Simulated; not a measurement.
# Cuts through the bands of monolayer PbBiIO₂ at fixed energy

A single sheet of PbBiIO₂, cut from the crystal (space group I4mm), with relaxed atoms (a = 4.073 Å in the plane). Each panel shows, at one energy, how strongly the states near the upper side of the sheet fill the zone, whose edge is drawn. Calculated with the LDA functional (a plane-wave cutoff of 420 eV and 6 × 6 × 1 k-points). Energies count from the highest filled state on the mesh of k-points. The layer is polar: the vacuum levels on its two sides differ by 2.2 eV, and that field shifts the states of one face against those of the other.

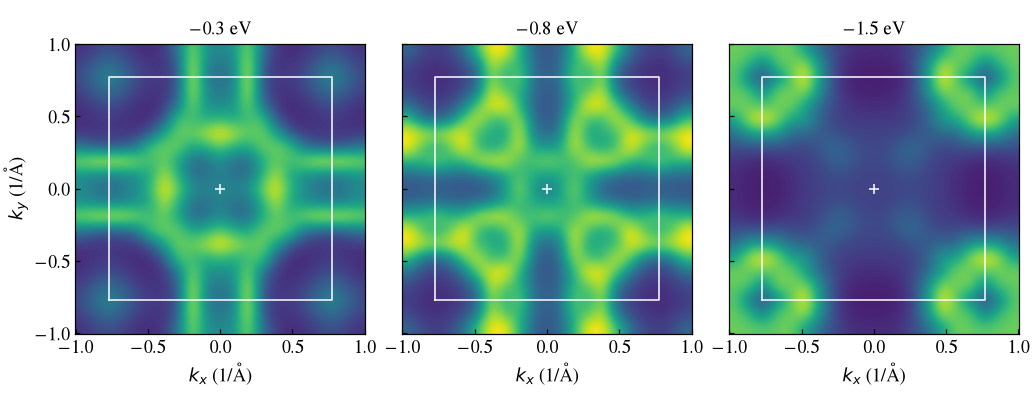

The weight is largest 0.4 1/Å from Γ for −0.3 eV, 0.6 1/Å from Γ for −0.8 eV and 0.9 1/Å from Γ for −1.5 eV.

The maps come from a grid 0.10 1/Å apart, with levels 200 meV wide and colours smoothed between the points, so contours are blurred, and faint weight can be the tail of states at nearby energies. Bright means much weight, and each panel has its own colour scale. Whether PbBiIO₂ takes this crystal structure at room conditions isn't tested here. Spin–orbit coupling is left out. It splits the 6p states of Bi and Pb by over 1 eV, so the real states there look different.

Wall times of the underlying runs (LDA, BiPbIO2, 5 atoms, k-mesh 6×6×1, cutoff 420 eV), all on 2 threads of Arm Neoverse V2, shared host:

| run | wall time |
| --- | --- |
| SCF, states at listed k-points, fields at the nuclei and DOS | 37 s |
| SCF and states at listed k-points | 45 s |
